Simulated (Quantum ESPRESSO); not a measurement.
# CdF₂: projected density of states

CdF₂ in the cubic space group Fm3̄m; a = 5.388 Å. A PBEsol calculation by Quantum ESPRESSO (a plane-wave cutoff of 544 eV and 8 × 8 × 8 k-points). The curves are smoothed (Gaussian, σ = 0.26 eV). Zero is the top of the valence band.

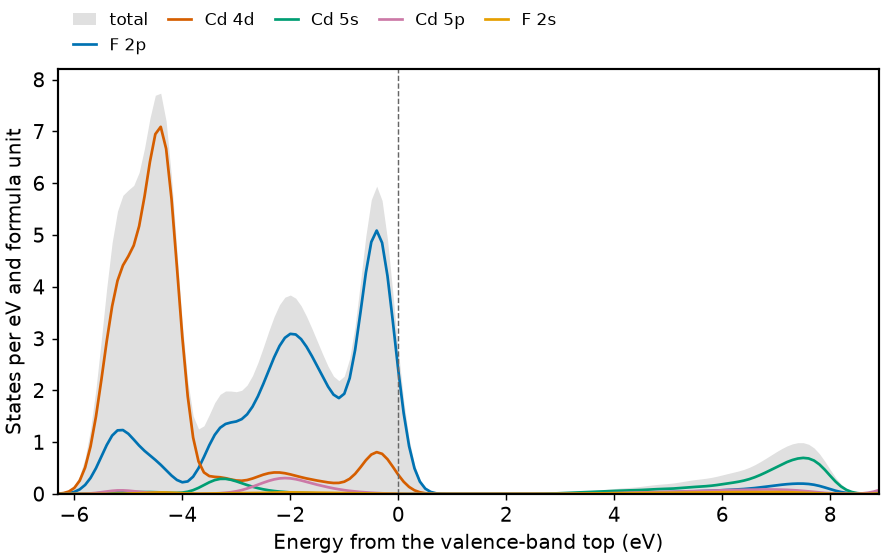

**What are the lowest empty states made of?** Mostly Cd 5s (60 %) with F 2s (15 %) and Cd 5p (14 %), counted over 1.5 eV from the edge.

**Where in the plot is the highest peak of filled states, and what makes it?** Near −4.4 eV; nearly all Cd 4d (92 %).

**What are the highest filled states made of?** Mostly F 2p (86 %) with Cd 4d (13 %), counted over the uppermost 1 eV.

PBEsol puts filled localised shells such as Cd 4d too high; measured ones lie deeper as a rule. PBEsol as a rule gives too small a gap.

Wall times in the study that this comes from, which may hold more runs than are used here (PBEsol, CdF2, 3 atoms, k-mesh 8×8×8, cutoff 544.2 eV), all on 4 MPI ranks of Intel Xeon Platinum 8488C (Sapphire Rapids), shared host:

| program | run | wall time |
| --- | --- | --- |
| Quantum ESPRESSO's pw.x | SCF | 3.5 s |
| Quantum ESPRESSO's projwfc.x | projections | 1.5 s |

Each time is that of one step. Some steps read the files of earlier runs, which need not all be listed here.

[This study's Quantum ESPRESSO runs used version 7.5.]
